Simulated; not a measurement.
# AlB5P6: a trial structure relaxed, part 2 of 4

Where does this trial cell of AlB5P6 go when cell and atoms are let free?

DFT PBE, scalar-relativistic, plane waves, PAW. Earlier steps stand in the parts before.

## Step 3: A loose first relaxation

File input.yaml:

```yaml
crystal:
  lattice:
    - [5.94611635, 0.0, 0.0]
    - [-2.97305818, 5.14948781, 0.0]
    - [0.0, 0.0, 5.6960418]
  atoms:
    - { symbol: Al, position: [0.0, 0.0, 0.50040734] }
    - { symbol: B, position: [0.66666667, 0.33333333, 0.50040734] }
    - { symbol: B, position: [0.33333333, 0.66666667, 0.50040734] }
    - { symbol: B, position: [0.33333333, 0.33333333, 0.00040734] }
    - { symbol: B, position: [0.0, 0.66666667, 0.00040734] }
    - { symbol: B, position: [0.66666667, 0.0, 0.00040734] }
    - { symbol: P, position: [0.66666667, 0.33333333, 0.87459266] }
    - { symbol: P, position: [0.33333333, 0.66666667, 0.87459266] }
    - { symbol: P, position: [0.0, 0.0, 0.87459266] }
    - { symbol: P, position: [0.33333333, 0.33333333, 0.37459266] }
    - { symbol: P, position: [0.0, 0.66666667, 0.37459266] }
    - { symbol: P, position: [0.66666667, 0.0, 0.37459266] }
basis:
  ecutwfc: 420
kpoints:
  mp_grid: { grid: [3, 3, 4] }
hamiltonian:
  xc: pbe
scf:
  occupations: { method: gaussian, width: 0.1 }
  lower_state_search: "off"
output:
  forces: true
  stress: true
  eigenvalues: true
relax:
  adjacent_minimum: "off"
  f_tol: 0.04
  max_steps: 70
  cell: { stress_tol: 0.4 }
```

Run with:

```
> dft run input.yaml --threads 1 --pin off --max-ram 2560MiB --backend cpu --events-out ev --progress --plain --runs-dir out
```

What it wrote:

```text
Warning: RAYON_NUM_THREADS=1 ignored (pool sized by the plan → 1); use --threads N
Engine: dft, aarch64-unknown-linux-gnu
Pseudopotentials: kind: paw
Pseudopotential: Al, paw, valence charge 3, recommended cutoff 420 eV (normal), Al.paw
Pseudopotential: B, paw, valence charge 3, recommended cutoff 420 eV (normal), B.paw
Pseudopotential: P, paw, valence charge 5, recommended cutoff 420 eV (normal), P.paw
Functional definition: PBE
  parameter kappa = 0.804
  parameter beta = 0.06672455060314922
  exchange = pbe_x(kappa = kappa, mu = beta*pi^2/3)
  correlation = pbe_c(beta = beta)
Crystal: 12 atoms, lattice volume = 174.410 Å³
Basis set: ecut = 420 eV, 3403 PW (Γ), exchange–correlation on 80×80×80 points (8 copies of the dense FFT grid, shifted against one another)
Bands: 36, of which v1, the nominal top of the filled ones, is band 24 counted from 1 (23 counted from 0)
Symmetry: 6 space group operations
Space group: P31m (ITA 157), of the structure as read, at distance tolerance 5.6e-5 Å
k-points: 10 of 36 (time reversal used)
Non-local potential: Al, projectors of the file, l = 0: 2, l = 1: 2, l = 2: 1
Non-local potential: B, projectors of the file, l = 0: 2, l = 1: 2, l = 2: 1
Non-local potential: P, projectors of the file, l = 0: 2, l = 1: 2, l = 2: 2
PAW form: soft (Blöchl's): semilocal exchange-correlation on the pseudo side does not see the compensation charge
PAW one-centre angular grid: Al, 110 points (default); XC on 64 Gauss nodes
PAW one-centre angular grid: B, 110 points (default); XC on 64 Gauss nodes
PAW one-centre angular grid: P, 110 points (default); XC on 64 Gauss nodes
Initial density: superposition of atomic densities (neutral atoms: chi_scale 0, normalization atom), corrected by the library's trained network
Initial wavefunctions: pseudopotential atomic-orbital guess
Functional: x = pbe(κ = 0.804, μ = 0.2195149727645171), c = pbe(β = 0.06672455060314922)
SCF iter   1: F=—  HF=-5852.064433 eV  |F-HF|=—  |Δ(HF+E_count)|=         —  Δρ=1.92e-3  dr2=1.41e-2  ethr=1.77e-3  ⟨swp⟩=9.0  Hψ=2065  notcnv=0
preconditioner: auto → Resta (q_TF=auto, 2.200 Å⁻¹)  ε∞=5.2  [insulator: Δε(μ)=1.422 eV  Ē_g=9.462 eV  σ=0.100 eV  W_gap=1.00  n_scr=26 (ndim 8)  ℏωp=19.5 eV  f_vac=0.000  D(μ)=0.00/eV (n_scr^D=0)  ε∞_Penn≈5.2]
SCF iter   2: F=—  HF=-5852.065639 eV  |F-HF|=—  |Δ(HF+E_count)|=   1.21e-3  Δρ=9.28e-4  dr2=2.01e-3  ethr=2.95e-5  ⟨swp⟩=2.1  Hψ=670  notcnv=0  defer=1
SCF iter   3: F=—  HF=-5852.065651 eV  |F-HF|=—  |Δ(HF+E_count)|=   1.19e-5  Δρ=4.02e-4  dr2=4.10e-4  ethr=4.18e-6  ⟨swp⟩=2.4  Hψ=487  notcnv=0  defer=1
SCF iter   4: F=—  HF=-5852.065660 eV  |F-HF|=—  |Δ(HF+E_count)|=   9.19e-6  Δρ=7.69e-5  dr2=1.57e-5  ethr=8.54e-7  ⟨swp⟩=2.4  Hψ=507  notcnv=0  defer=1
SCF iter   5: F=—  HF=-5852.065573 eV  |F-HF|=—  |Δ(HF+E_count)|=   8.62e-5  Δρ=2.50e-5  dr2=1.46e-6  ethr=3.28e-8  ⟨swp⟩=2.5  Hψ=602  notcnv=0  defer=1
SCF iter   6: F=-5852.065574 eV  HF=-5852.065574 eV  |F-HF|=6.57e-8  |Δ(HF+E_count)|=   3.36e-7  Δρ=6.67e-6  dr2=9.23e-8  ethr=2.08e-10  ⟨swp⟩=10.8  Hψ=2274  notcnv=0
SCF 1 converged in 6 iterations: F = -5852.065574 eV  dr2 = 9.23e-8
relax step   1: F+E_penalty+E_count = -5852.06557390 eV  Δ(F+E_penalty+E_count) = +0.000e0 eV  max|allowed force component| = 4.823e0 eV/Å  Δτ_max = 0.0000 Å  P = -7.696 GPa  Ω = 174.410 Å³  (6 SCF iters, dr2 threshold 1.00e-7 eV, accepted)
Crystal: 12 atoms, lattice volume = 163.832 Å³
Basis set: ecut = 420 eV, 3211 PW (Γ), exchange–correlation on 80×80×80 points (8 copies of the dense FFT grid, shifted against one another)
Initial density: handed on by an earlier stage of this run
Initial wavefunctions: those handed on with the density
iter 1 solved again at ethr=1.48e-3 eV; its pass at ethr=3.10e-3 eV (dr2=7.09e-1 eV) is discarded
SCF iter   1: F=—  HF=-5854.889175 eV  |F-HF|=—  |Δ(HF+E_count)|=         —  Δρ=1.84e-2  dr2=7.15e-1  ethr=1.48e-3  ⟨swp⟩=1.0  Hψ=2456  notcnv=0
preconditioner: auto → Resta (q_TF=auto, 2.223 Å⁻¹)  ε∞=5.1  [insulator: Δε(μ)=1.438 eV  Ē_g=9.876 eV  σ=0.100 eV  W_gap=1.00  n_scr=26 (ndim 8)  ℏωp=20.1 eV  f_vac=0.000  D(μ)=0.00/eV (n_scr^D=0)  ε∞_Penn≈5.1]
SCF iter   2: F=—  HF=-5854.717033 eV  |F-HF|=—  |Δ(HF+E_count)|=   1.72e-1  Δρ=8.14e-3  dr2=1.10e-1  ethr=1.48e-3  ⟨swp⟩=3.9  Hψ=674  notcnv=0
SCF iter   3: F=—  HF=-5854.694440 eV  |F-HF|=—  |Δ(HF+E_count)|=   2.26e-2  Δρ=1.79e-3  dr2=4.44e-3  ethr=2.28e-4  ⟨swp⟩=2.4  Hψ=609  notcnv=0  defer=10
SCF iter   4: F=—  HF=-5854.694637 eV  |F-HF|=—  |Δ(HF+E_count)|=   1.97e-4  Δρ=3.77e-4  dr2=2.88e-4  ethr=9.26e-6  ⟨swp⟩=2.7  Hψ=568  notcnv=0  defer=10
SCF iter   5: F=—  HF=-5854.694722 eV  |F-HF|=—  |Δ(HF+E_count)|=   8.49e-5  Δρ=9.81e-5  dr2=2.29e-5  ethr=6.01e-7  ⟨swp⟩=2.4  Hψ=531  notcnv=0  defer=10
SCF iter   6: F=—  HF=-5854.694740 eV  |F-HF|=—  |Δ(HF+E_count)|=   1.78e-5  Δρ=2.94e-5  dr2=2.21e-6  ethr=4.78e-8  ⟨swp⟩=2.0  Hψ=581  notcnv=0  defer=10
SCF iter   7: F=-5854.694740 eV  HF=-5854.694740 eV  |F-HF|=5.59e-8  |Δ(HF+E_count)|=   4.67e-7  Δρ=6.65e-6  dr2=7.58e-8  ethr=2.50e-9  ⟨swp⟩=11.2  Hψ=2029  notcnv=0
SCF 2 converged in 7 iterations: F = -5854.694740 eV  dr2 = 7.58e-8
relax step   2: F+E_penalty+E_count = -5854.69474018 eV  Δ(F+E_penalty+E_count) = -2.629e0 eV  max|allowed force component| = 1.232e0 eV/Å  Δτ_max = 0.1961 Å  P = -4.910 GPa  Ω = 163.832 Å³  energy of the carried Pulay correction = +5.294e-3 eV  (7 SCF iters, dr2 threshold 1.20e-6 eV, accepted)
Crystal: 12 atoms, lattice volume = 156.453 Å³
Basis set: ecut = 420 eV, 3079 PW (Γ), exchange–correlation on 80×80×80 points (8 copies of the dense FFT grid, shifted against one another)
iter 1 solved again at ethr=4.34e-4 eV; its pass at ethr=3.10e-3 eV (dr2=2.08e-1 eV) is discarded
SCF iter   1: F=—  HF=-5855.057456 eV  |F-HF|=—  |Δ(HF+E_count)|=         —  Δρ=1.02e-2  dr2=2.18e-1  ethr=4.34e-4  ⟨swp⟩=1.2  Hψ=2226  notcnv=0
preconditioner: auto → Resta (q_TF=auto, 2.241 Å⁻¹)  ε∞=5.1  [insulator: Δε(μ)=1.147 eV  Ē_g=10.110 eV  σ=0.100 eV  W_gap=1.00  n_scr=26 (ndim 8)  ℏωp=20.6 eV  f_vac=0.000  D(μ)=0.00/eV (n_scr^D=0)  ε∞_Penn≈5.1]
SCF iter   2: F=—  HF=-5855.001784 eV  |F-HF|=—  |Δ(HF+E_count)|=   5.57e-2  Δρ=4.25e-3  dr2=3.32e-2  ethr=4.34e-4  ⟨swp⟩=2.7  Hψ=604  notcnv=0
SCF iter   3: F=—  HF=-5854.994006 eV  |F-HF|=—  |Δ(HF+E_count)|=   7.78e-3  Δρ=9.27e-4  dr2=1.42e-3  ethr=6.91e-5  ⟨swp⟩=2.6  Hψ=555  notcnv=0
SCF iter   4: F=—  HF=-5854.994091 eV  |F-HF|=—  |Δ(HF+E_count)|=   8.47e-5  Δρ=1.99e-4  dr2=7.48e-5  ethr=2.97e-6  ⟨swp⟩=2.2  Hψ=601  notcnv=0
SCF iter   5: F=—  HF=-5854.994107 eV  |F-HF|=—  |Δ(HF+E_count)|=   1.63e-5  Δρ=4.86e-5  dr2=4.12e-6  ethr=1.56e-7  ⟨swp⟩=2.3  Hψ=558  notcnv=0
SCF iter   6: F=-5854.994112 eV  HF=-5854.994112 eV  |F-HF|=2.09e-8  |Δ(HF+E_count)|=   5.27e-6  Δρ=1.28e-5  dr2=3.59e-7  ethr=2.50e-9  ⟨swp⟩=9.8  Hψ=1989  notcnv=0
SCF 3 converged in 6 iterations: F = -5854.994112 eV  dr2 = 3.59e-7
relax step   3: F+E_penalty+E_count = -5854.99411241 eV  Δ(F+E_penalty+E_count) = -2.994e-1 eV  max|allowed force component| = 3.173e-1 eV/Å  Δτ_max = 0.0777 Å  P = +0.762 GPa  Ω = 156.453 Å³  energy of the carried Pulay correction = +9.188e-3 eV  (6 SCF iters, dr2 threshold 1.20e-6 eV, accepted)
Crystal: 12 atoms, lattice volume = 156.811 Å³
iter 1 solved again at ethr=5.53e-6 eV; its pass at ethr=3.10e-3 eV (dr2=2.65e-3 eV) is discarded
SCF iter   1: F=—  HF=-5855.005296 eV  |F-HF|=—  |Δ(HF+E_count)|=         —  Δρ=1.38e-3  dr2=2.91e-3  ethr=5.53e-6  ⟨swp⟩=2.9  Hψ=2103  notcnv=0
preconditioner: auto → Resta (q_TF=auto, 2.240 Å⁻¹)  ε∞=5.2  [insulator: Δε(μ)=1.159 eV  Ē_g=10.078 eV  σ=0.100 eV  W_gap=1.00  n_scr=26 (ndim 8)  ℏωp=20.5 eV  f_vac=0.000  D(μ)=0.00/eV (n_scr^D=0)  ε∞_Penn≈5.2]
SCF iter   2: F=—  HF=-5855.004759 eV  |F-HF|=—  |Δ(HF+E_count)|=   5.37e-4  Δρ=7.55e-4  dr2=8.59e-4  ethr=5.53e-6  ⟨swp⟩=1.7  Hψ=419  notcnv=0
SCF iter   3: F=—  HF=-5855.004513 eV  |F-HF|=—  |Δ(HF+E_count)|=   2.45e-4  Δρ=8.86e-5  dr2=1.51e-5  ethr=1.79e-6  ⟨swp⟩=2.4  Hψ=610  notcnv=0
SCF iter   4: F=—  HF=-5855.004514 eV  |F-HF|=—  |Δ(HF+E_count)|=   3.84e-7  Δρ=2.69e-5  dr2=1.73e-6  ethr=2.50e-9  ⟨swp⟩=9.7  Hψ=2050  notcnv=0
SCF iter   5: F=-5855.004514 eV  HF=-5855.004514 eV  |F-HF|=5.57e-8  |Δ(HF+E_count)|=   3.43e-7  Δρ=6.95e-6  dr2=8.18e-8  ethr=2.50e-9  ⟨swp⟩=5.4  Hψ=1433  notcnv=0
SCF 4 converged in 5 iterations: F = -5855.004514 eV  dr2 = 8.18e-8
relax step   4: F+E_penalty+E_count = -5855.00451425 eV  Δ(F+E_penalty+E_count) = -1.040e-2 eV  max|allowed force component| = 7.860e-2 eV/Å  Δτ_max = 0.0184 Å  P = +0.409 GPa  Ω = 156.811 Å³  energy of the carried Pulay correction = +8.995e-3 eV  (5 SCF iters, dr2 threshold 1.20e-6 eV, accepted)
Crystal: 12 atoms, lattice volume = 157.231 Å³
iter 1 solved again at ethr=1.24e-6 eV; its pass at ethr=3.10e-3 eV (dr2=5.95e-4 eV) is discarded
SCF iter   1: F=—  HF=-5855.008248 eV  |F-HF|=—  |Δ(HF+E_count)|=         —  Δρ=6.52e-4  dr2=7.24e-4  ethr=1.24e-6  ⟨swp⟩=3.3  Hψ=2005  notcnv=0
preconditioner: auto → Resta (q_TF=auto, 2.239 Å⁻¹)  ε∞=5.2  [insulator: Δε(μ)=1.150 eV  Ē_g=10.065 eV  σ=0.100 eV  W_gap=1.00  n_scr=26 (ndim 8)  ℏωp=20.5 eV  f_vac=0.000  D(μ)=0.00/eV (n_scr^D=0)  ε∞_Penn≈5.2]
SCF iter   2: F=—  HF=-5855.008028 eV  |F-HF|=—  |Δ(HF+E_count)|=   2.20e-4  Δρ=3.31e-4  dr2=1.80e-4  ethr=1.24e-6  ⟨swp⟩=2.2  Hψ=552  notcnv=0
SCF iter   3: F=—  HF=-5855.007980 eV  |F-HF|=—  |Δ(HF+E_count)|=   4.81e-5  Δρ=4.96e-5  dr2=4.58e-6  ethr=3.75e-7  ⟨swp⟩=2.8  Hψ=627  notcnv=0
SCF iter   4: F=-5855.007980 eV  HF=-5855.007980 eV  |F-HF|=2.06e-7  |Δ(HF+E_count)|=   4.25e-7  Δρ=1.39e-5  dr2=3.45e-7  ethr=2.50e-9  ⟨swp⟩=9.1  Hψ=1834  notcnv=0
SCF 5 converged in 4 iterations: F = -5855.007980 eV  dr2 = 3.45e-7
relax step   5: F+E_penalty+E_count = -5855.00798038 eV  Δ(F+E_penalty+E_count) = -3.466e-3 eV  max|allowed force component| = 2.640e-2 eV/Å  Δτ_max = 0.0054 Å  P = -0.006 GPa  Ω = 157.231 Å³  energy of the carried Pulay correction = +8.769e-3 eV  (4 SCF iters, dr2 threshold 1.20e-6 eV, accepted)
Initial wavefunctions: pseudopotential atomic-orbital guess (no wavefunctions were taken with the density)
iter 1 solved again at ethr=4.01e-7 eV; its pass at ethr=3.10e-3 eV (dr2=1.93e-4 eV) is discarded
SCF iter   1: F=—  HF=-5855.001797 eV  |F-HF|=—  |Δ(HF+E_count)|=         —  Δρ=1.34e-4  dr2=3.07e-6  ethr=4.01e-7  ⟨swp⟩=4.0  Hψ=3142  notcnv=0
preconditioner: auto → Resta (q_TF=auto, 2.239 Å⁻¹)  ε∞=5.2  [insulator: Δε(μ)=1.148 eV  Ē_g=10.065 eV  σ=0.100 eV  W_gap=1.00  n_scr=26 (ndim 8)  ℏωp=20.5 eV  f_vac=0.000  D(μ)=0.00/eV (n_scr^D=0)  ε∞_Penn≈5.2]
SCF iter   2: F=—  HF=-5855.001768 eV  |F-HF|=—  |Δ(HF+E_count)|=   2.96e-5  Δρ=7.15e-5  dr2=9.27e-7  ethr=6.40e-9  ⟨swp⟩=2.7  Hψ=630  notcnv=0
SCF iter   3: F=—  HF=-5855.001775 eV  |F-HF|=—  |Δ(HF+E_count)|=   7.51e-6  Δρ=4.20e-6  dr2=1.46e-8  ethr=1.93e-9  ⟨swp⟩=2.0  Hψ=600  notcnv=0
SCF iter   4: F=-5855.001775 eV  HF=-5855.001775 eV  |F-HF|=3.53e-9  |Δ(HF+E_count)|=   2.78e-8  Δρ=1.27e-6  dr2=2.51e-9  ethr=1.60e-11  ⟨swp⟩=8.8  Hψ=1638  notcnv=0
SCF 6 converged in 4 iterations: F = -5855.001775 eV  dr2 = 2.51e-9
relax step   6: F+E_penalty+E_count = -5855.00177511 eV  Δ(F+E_penalty+E_count) = +6.205e-3 eV  max|allowed force component| = 2.631e-2 eV/Å  Δτ_max = 0.0000 Å  P = -0.051 GPa  Ω = 157.231 Å³  stress off target by 5.93e-2 GPa  SCF on the basis re-selected at this cell (its energy is not comparable with the rows above)  (4 SCF iters)
basis re-selected at this cell: Δ(F+E_penalty+E_count) = +6.205e-3 eV, ΔP = -0.046 GPa vs the last step (what re-selecting the basis moved, of the pressure what is left beyond the Pulay correction that the steps carried, after the strain that the cell walked since its last selection, with what the two solves' SCF thresholds leave and, on support functions, any second-order correction that the steps lacked; it is no measure of the basis error at this ecutwfc). This SCF's stress stands 5.93e-2 GPa from its target on what of the cell is left free (relax.cell.stress_tol is 4.00e-1 GPa) and its largest allowed force component is 2.63e-2 eV/Å (relax.f_tol is 4.00e-2 eV/Å): within both
SCF converged after 4 iterations
Free energy (F): -5855.001775 eV
Harris-Foulkes:  -5855.001775 eV  (|F-HF|=3.53e-9)
Internal energy: -5855.001775 eV  (E = F + TS)
E sigma→0 (E₀):  -5855.001775 eV
Fermi energy:    9.247369 eV
--- Per-component energies (eV) ---
  E_band       = 106.163595
  E_kinetic    = 694.430552
  E_local      = -461.201959  (includes V_loc(G=0)·N_el)
  E_nonlocal   = 270.261807
  E_hartree    = 127.288753
  E_xc         = -573.368203
  E_vxc        = -589.510738  (∫ρ·V_xc dr)
  E_paw        = -4276.723915  (= ΣΔE_a)
  E_vpaw       = -62.394091  (= ΣTr[D̂ρ^β])
  E_aug_tail   = 0.000001  (compensation charges beyond the density's cutoff)
  E_ewald      = -1635.688812
  E_smearing   = -0.000000  (= −TS)
  E_closure    = -0.000000  (closes the sum)
  Σ components = -5855.001775   (vs F -5855.001775, Δ=0.00e0)
--- Forces (eV/Å), atoms counted from 1 ---
  atom   1  Al    -0.00000000     0.00000000    -0.00027741
  atom   2  B      0.00000000    -0.00000000     0.00727312
  atom   3  B      0.00000000     0.00000000     0.00727312
  atom   4  B     -0.00536771    -0.00929715     0.00307920
  atom   5  B     -0.00536771     0.00929715     0.00307920
  atom   6  B      0.01073543     0.00000000     0.00307920
  atom   7  P      0.00000000    -0.00000000    -0.01430281
  atom   8  P      0.00000000     0.00000000    -0.01430281
  atom   9  P      0.00000000    -0.00000000     0.02631472
  atom  10  P      0.01168349     0.02023640    -0.00707200
  atom  11  P      0.01168349    -0.02023640    -0.00707200
  atom  12  P     -0.02336698    -0.00000000    -0.00707200
  max |Σ_I F_I| component: 4.37e-7 eV/Å
--- Stress (GPa, compression-positive) ---
       -0.059273       0.000000       0.000000
        0.000000      -0.059273       0.000000
        0.000000       0.000000      -0.035466
  P = ⅓ Tr σ = -0.0513 GPa (-0.513 kbar)
--- Band table (eV; the first three rows and the last of 10) ---
  k-point 0: bands = ["-6.4093", "-3.5523", "-2.7409", "-2.4906", "-2.4906", "-2.2516", "-0.0699", "0.7812", "1.2696", "1.2696", "1.8681", "1.8681", "3.4467", "3.5516", "3.8967", "3.8967", "4.2594", "4.2594", "4.6125", "6.6339", "6.6339", "8.1860", "8.6732", "8.6732", "9.8215", "9.8215", "11.0954", "11.3774", "11.3774", "11.7498", "14.1400", "14.1400", "14.5390", "14.9460", "15.0391", "15.2065"]
  k-point 1: bands = ["-6.1612", "-4.3145", "-2.6119", "-2.3859", "-2.3859", "-2.1593", "0.1679", "0.7447", "0.7447", "1.0936", "2.0189", "2.0189", "2.5707", "3.6518", "3.6518", "4.4899", "4.8992", "4.8992", "5.7596", "6.6667", "6.8101", "6.8101", "8.2994", "8.2994", "10.8449", "10.8449", "11.2667", "11.7848", "11.7848", "12.0760", "12.5047", "12.9419", "12.9419", "13.6815", "13.6815", "13.9329"]
  k-point 2: bands = ["-5.5617", "-5.2722", "-2.4497", "-2.2621", "-2.2621", "-2.0748", "-0.3298", "0.2979", "0.2979", "1.8663", "2.5098", "2.5098", "2.8940", "2.8940", "3.5556", "3.7992", "5.4336", "5.8182", "5.8182", "7.0626", "7.0626", "7.1430", "7.8732", "7.8732", "11.0042", "11.4743", "11.4743", "11.5419", "11.7959", "12.3037", "12.3037", "12.6074", "12.7223", "12.7223", "13.3265", "13.3265"]
  k-point 9: bands = ["-4.8150", "-4.8150", "-4.1049", "-3.0570", "-3.0570", "-2.3534", "0.8397", "0.8397", "1.5356", "2.7178", "2.7178", "2.9879", "2.9879", "3.1067", "3.7171", "4.8849", "5.2281", "5.2281", "6.0783", "6.0783", "6.2798", "6.9351", "7.1282", "7.1282", "10.1420", "10.1420", "10.2482", "11.5049", "11.5049", "11.7308", "11.9405", "11.9405", "12.2861", "13.5982", "13.8540", "13.8540"]
--- Relaxed structure (5 steps of the walk, 5 accepted, 1 SCFs on fresh bases) ---
  F+E_penalty+E_count = -5855.00177511 eV   max|allowed force component| = 2.631e-2 eV/Å   (the final SCF, on the basis selected at the relaxed cell)
  cell:  # Å, volume = 157.2312 Å³
    - [5.751781699274372, 2.7924051524448208e-9, 1.457392771200097e-17]
    - [-2.8758908520554796, 4.98118906719783, -1.3674949380492666e-17]
    - [1.396099514298544e-17, -7.065990611588469e-18, 5.487864186155176]
  atoms:
    - { symbol: Al, position: [3.3143069027229263e-19, 5.194714001920072e-19, 0.4988639854841895] }
    - { symbol: B, position: [0.6666666666666665, 0.33333333333333326, 0.49941207317984704] }
    - { symbol: B, position: [0.33333333333333326, 0.6666666666666665, 0.49941207317984704] }
    - { symbol: B, position: [0.3446822849456017, 0.3446822849456018, 0.001144775003532136] }
    - { symbol: B, position: [5.5509184531168914e-17, 0.6553177150543982, 0.0011447750035321355] }
    - { symbol: B, position: [0.6553177150543981, 9.25776191546115e-19, 0.0011447750035321362] }
    - { symbol: P, position: [0.6666666666666665, 0.33333333333333326, 0.8682613236988138] }
    - { symbol: P, position: [0.33333333333333326, 0.6666666666666665, 0.8682613236988138] }
    - { symbol: P, position: [-5.820234483960635e-19, 1.4329255403965818e-18, 0.9176784575613598] }
    - { symbol: P, position: [0.3775035771961527, 0.3775035771961527, 0.36489214606217785] }
    - { symbol: P, position: [-6.268772587540847e-19, 0.6224964228038472, 0.36489214606217785] }
    - { symbol: P, position: [0.6224964228038472, 1.8905279081866855e-18, 0.36489214606217785] }
```

Wall time 39 s (1 thread of Arm Neoverse V2, shared host); peak memory 0.36 GiB.

The steps of the relaxation:

```
step  energy from step 1 (eV/cell)  largest force component (eV/Å)  pressure (GPa)  volume (Å³)
   1                        0.0000                          4.8233           -7.70       174.41
   2                       -2.6292                          1.2319           -4.91       163.83
   3                       -2.9285                          0.3173            0.76       156.45
   4                       -2.9389                          0.0786            0.41       156.81
   5                       -2.9424                          0.0264           -0.01       157.23
   6                       -2.9362                          0.0263           -0.05       157.23
```

Step 1 is the start. Step 6 repeats the geometry before it on a plane-wave basis chosen anew for that cell, so its energy need not be comparable with the rows above.

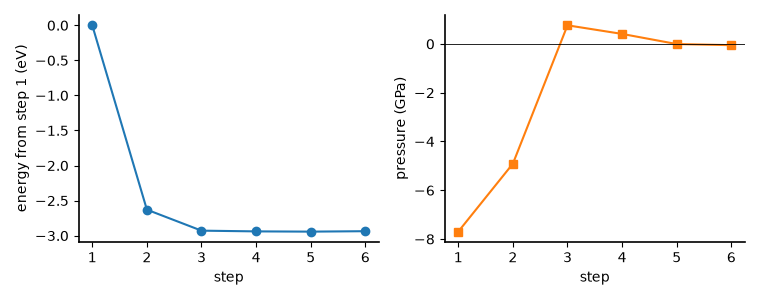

Energy and pressure along the relaxation.

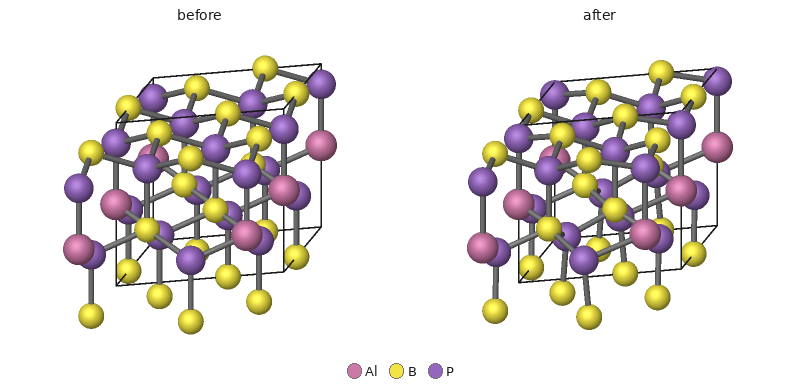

Before and after, at one scale.

|  | before | after | change |
| --- | --- | --- | --- |
| a (Å) | 5.946 | 5.752 | -3.3 % |
| b (Å) | 5.946 | 5.752 | -3.3 % |
| c (Å) | 5.696 | 5.488 | -3.7 % |
| volume (Å³/atom) | 14.53 | 13.10 | -9.8 % |
| shortest distance (Å) | 2.108 | 1.949 | -7.5 % |
| space group (0.01 Å) | P31m | P31m | same |

Forces and stress were held to the start's 6 operations: a distortion of lower symmetry was not tested.

(Continued in part 3 of 4.)
